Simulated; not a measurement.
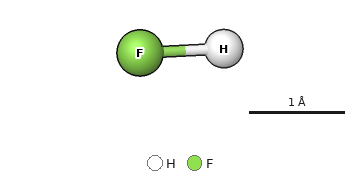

*The structure as given in the input (ball-and-stick view, seen at a tilt).*

**Run report: HF, geometry relaxation**

System: HF.
Method: RKS PBE0-D4/def2-TZVP.

Figures and captions count atoms from 1; the log counts them from 0 in places.

### The input
```yaml
crystal:
  periodic: [false, false, false]
  atoms:
    - {symbol: H, position_ang: [0.547367, 0.045887, 1.709216]}
    - {symbol: F, position_ang: [0.730730, 0.138190, 2.617886]}
basis:
  gaussian: {orbitals: def2-TZVP}
hamiltonian: {xc: pbe0, dispersion: d4}
relax: {f_tol: 0.005, max_steps: 200}
```

Machine: 4 threads of Arm Neoverse V2, 23 GiB of memory available, shared host.

Command:
```bash
dft run in.yaml --threads 4 --pin off --events-out ev --progress --plain --max-ram 9574MiB
```

### Output
```
Functional definition: PBE0
  name "PBE0"
  cite "Adamo & Barone, J. Chem. Phys. 110, 6158 (1999) doi:10.1063/1.478522"
  cite "Perdew, Burke & Ernzerhof, Phys. Rev. Lett. 77, 3865 (1996) doi:10.1103/PhysRevLett.77.3865"
  parent pbe
  parameter a = 0.25
  parameter kappa = 0.804
  parameter beta = 0.06672455060314922
  exchange = (1 - a)*pbe_x(kappa = kappa, mu = beta*pi^2/3) + a*exact_x
  correlation = pbe_c(beta = beta)
200 factors; their error is unknown
mean field evaluation 1: about -2730.4174 eV, gradient 3.1e1 eV
mean field evaluation 2: about -2729.1190 eV, gradient 4.6e1 eV
mean field evaluation 4: about -2731.7851 eV, gradient 1.3e-1 eV
mean field evaluation 8: about -2731.7978 eV, gradient 1.2e-2 eV
mean field -2731.79778018 eV, -100.3917167425 hartree, gradient 6.9e-6 eV, S^2 0.000000; 0 other end points of the search recorded, 0 dependent functions left out
the calculation of the forces begins
reference -2731.79778878 eV, -100.3917170587 hartree; 5, 5 occupied and 32, 32 virtual orbitals, 200 factors
relax step   1: F+E_penalty+E_count = -2731.79929724 eV  Δ(F+E_penalty+E_count) = +0.000e0 eV  max|allowed force component| = 6.542e-1 eV/Å  Δτ_max = 0.0000 Å  (21 SCF iters, accepted)
these checks for a lower state are left out or cut short: starts, cluster_reference, orbital_swaps, neighbouring_geometries, increment
200 factors; their error is unknown
mean field evaluation 16: about -2731.7888 eV, gradient 9.3e-4 eV
mean field -2731.80152788 eV, -100.3918544680 hartree, gradient 2.5e-5 eV, S^2 0.000000; 0 other end points of the search recorded, 0 dependent functions left out
the calculation of the forces begins
reference -2731.80153635 eV, -100.3918547794 hartree; 5, 5 occupied and 32, 32 virtual orbitals, 200 factors
relax step   2: F+E_penalty+E_count = -2731.80304195 eV  Δ(F+E_penalty+E_count) = -3.745e-3 eV  max|allowed force component| = 1.399e-1 eV/Å  Δτ_max = 0.0046 Å  (25 SCF iters, accepted)
these checks for a lower state are left out or cut short: starts, cluster_reference, orbital_swaps, neighbouring_geometries, increment
200 factors; their error is unknown
mean field -2731.80169983 eV, -100.3918607872 hartree, gradient 2.5e-5 eV, S^2 0.000000; 0 other end points of the search recorded, 0 dependent functions left out
the calculation of the forces begins
reference -2731.80170827 eV, -100.3918610973 hartree; 5, 5 occupied and 32, 32 virtual orbitals, 200 factors
relax step   3: F+E_penalty+E_count = -2731.80321310 eV  Δ(F+E_penalty+E_count) = -1.711e-4 eV  max|allowed force component| = 4.249e-3 eV/Å  Δτ_max = 0.0012 Å  (25 SCF iters, accepted)
200 factors; their error is unknown
mean field evaluation 32: about -2731.7890 eV, gradient 2.0e-5 eV
```

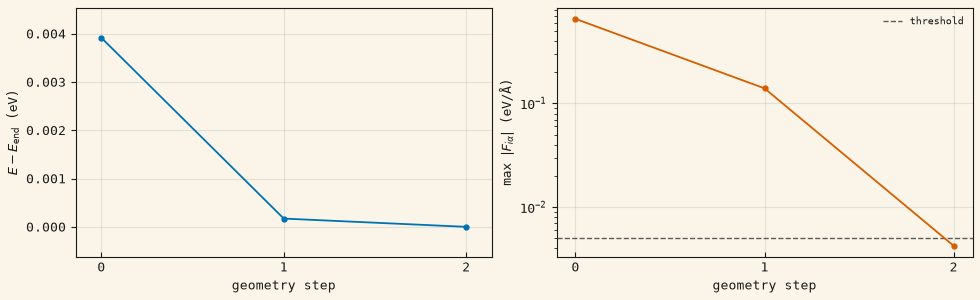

*Progress of the relaxation, step by step (the first geometry is step 0 here and step 1 in the log).*

The energy falls by 0.004 eV in 2 geometry steps. Largest force component: 0.65 eV/Å at the start, 0.0042 eV/Å at the end. The largest moves after the best rigid fit, 0.006 Å, are those of H1 and F2. By element the largest moves are F 0.006 Å, H 0.006 Å. Among the contacts that change: H1–F2 0.932 → 0.920 Å. (Atoms are counted from 1 in the order of the input.)

```
mean field -2731.80169983 eV, -100.3918607872 hartree, gradient 2.5e-5 eV, S^2 0.000000; 1 other end points of the search recorded, 0 dependent functions left out
the calculation of the forces begins
reference -2731.80170827 eV, -100.3918610973 hartree; 5, 5 occupied and 32, 32 virtual orbitals, 200 factors
Total energy: -2731.80322154 eV, -100.3919167089 hartree
Atom 0 at     0.548508     0.046461     1.714868 Å, force    -0.000857    -0.000432    -0.004249 eV/Å
Atom 1 at     0.729589     0.137616     2.612234 Å, force     0.000857     0.000432     0.004249 eV/Å
Dipole moment:    -0.078890    -0.039713    -0.390948 e Å
```

### Trajectory as extended XYZ (Å, eV, eV/Å), 3 frames, from step=1 to step=3
```
2
Properties=species:S:1:pos:R:3:forces:R:3 step=1 energy=-2731.79930
H     0.5474    0.0459    1.7092    0.1320   0.0665   0.6542
F     0.7307    0.1382    2.6179   -0.1320  -0.0665  -0.6542
2
Properties=species:S:1:pos:R:3:forces:R:3 step=2 energy=-2731.80304
H     0.5483    0.0463    1.7137    0.0282   0.0142   0.1399
F     0.7298    0.1377    2.6134   -0.0282  -0.0142  -0.1399
2
Properties=species:S:1:pos:R:3:forces:R:3 step=3 energy=-2731.80321
H     0.5485    0.0465    1.7149   -0.0009  -0.0004  -0.0042
F     0.7296    0.1376    2.6122    0.0009   0.0004   0.0042
```

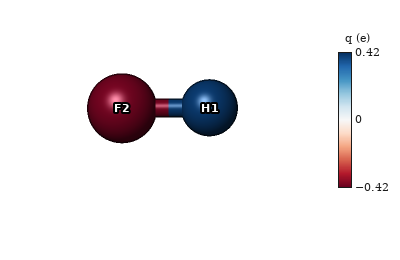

*Mulliken charges, as the colour of each atom (ball-and-stick view, seen at a tilt; atoms are numbered from 1 in the order of the input).*

By element: H +0.40 and F −0.40 e.

### Key numbers

| quantity | value |
| --- | --- |
| outcome | converged |
| total energy | −2731.8032 eV |
| mean-field energy | −2731.8017 eV |
| dispersion energy | −0.0015 eV |
| SCF solution under orbital rotations | stable |
| largest force (length of the vector) at the end | 0.004 eV/Å |
| dipole moment | 1.93 D |
| peak memory | 0.43 GiB |

Timing: the PBE0-D4/def2-TZVP relaxation behind this (2 atoms in its input) took 0.35 s of wall time on 4 threads of Arm Neoverse V2. The machine was shared with other jobs. The program was a development build.
